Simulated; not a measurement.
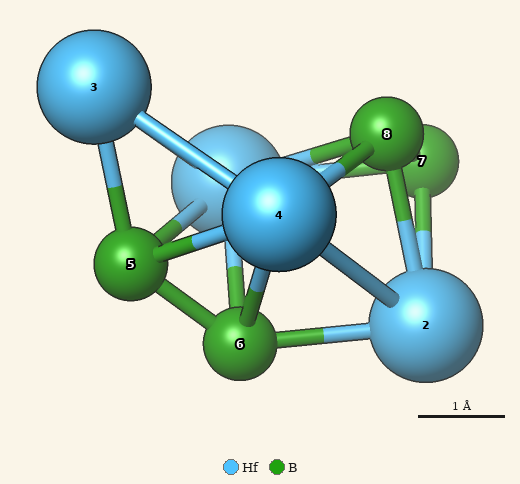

*The structure as given in the input (ball-and-stick view, seen at a tilt; atoms are numbered from 1 in the order of the input). Sticks mark near contacts.*

## Single-point calculation of Hf4B4

- system: Hf4B4
- method: RKS r2SCAN-D4/def2-TZVP

The geometry comes from this level: r2SCAN-D4/def2-SVP.

Input
```yaml
crystal:
  periodic: [false, false, false]
  atoms:
    - {symbol: Hf, position_ang: [0.139674, -1.416640, -0.550795]}
    - {symbol: Hf, position_ang: [1.572939, 1.282168, -0.843476]}
    - {symbol: Hf, position_ang: [-2.081102, -1.096385, 1.420779]}
    - {symbol: Hf, position_ang: [-0.717443, 1.263116, 0.987177]}
    - {symbol: B, position_ang: [0.061094, -0.781091, 1.657971]}
    - {symbol: B, position_ang: [1.283467, -0.003962, 0.909932]}
    - {symbol: B, position_ang: [0.354987, 0.032401, -2.291198]}
    - {symbol: B, position_ang: [-0.613615, 0.720393, -1.290390]}
basis:
  gaussian: {orbitals: def2-TZVP, initial_orbitals: start.molden}
hamiltonian: {xc: r2scan, dispersion: d4}
scf: {omitted_lower_state_checks: [starts]}
output: {orbitals: {seedname: orbitals}}
```

Machine: 4 threads of Arm Neoverse V2, 23 GiB of memory available, shared host.

Launched with:
```bash
dft run in.yaml --threads 4 --pin off --events-out ev --progress --plain --max-ram 4787MiB
```

Output
```
Functional definition: r2SCAN
  name "r2SCAN"
  cite "Furness, Kaplan, Ning, Perdew & Sun, J. Phys. Chem. Lett. 11, 8208 (2020) doi:10.1021/acs.jpclett.0c02405"
  cite "Furness, Kaplan, Ning, Perdew & Sun, J. Phys. Chem. Lett. 11, 9248 (2020) doi:10.1021/acs.jpclett.0c03077"
  parent r2scan
  parameter k0 = 0.174
  parameter k1 = 0.065
  parameter a1 = 4.9479
  exchange = r2scan_x(k0 = k0, k1 = k1, a1 = a1)
  correlation = r2scan_c
these checks for a lower state are left out or cut short: starts
2056 factors; their error is unknown
mean field evaluation 1: about -7925.9209 eV, gradient 5.7e0 eV
mean field evaluation 2: about -7926.0250 eV, gradient 1.8e-1 eV
mean field evaluation 4: about -7926.0147 eV, gradient 5.7e-3 eV
mean field -7926.01465986 eV, -291.2756663041 hartree, gradient 1.7e-5 eV, S^2 0.000000; 0 other end points of the search recorded, 0 dependent functions left out
reference -7926.01467299 eV, -291.2756667867 hartree; 34, 34 occupied and 250, 250 virtual orbitals, 2056 factors
Total energy: -7926.08896859 eV, -291.2783970998 hartree
Checks for a lower state left out: starts
```

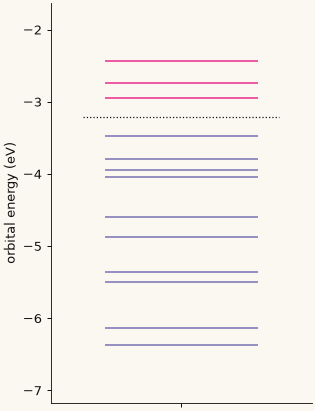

*Orbital energies near the frontier; the dotted line parts filled from empty levels, and levels within 0.02 eV of each other stand side by side.*

Highest filled −3.48 eV, lowest empty −2.95 eV, 0.53 eV apart.

Summary

- outcome: converged
- total energy: −7926.0890 eV
- mean-field energy: −7926.0147 eV
- dispersion energy: −0.0743 eV
- SCF solution under orbital rotations: stable
- HOMO: −3.48 eV
- LUMO: −2.95 eV
- wall time: 17 s (CPU time 66 s)
- peak memory: 0.67 GiB
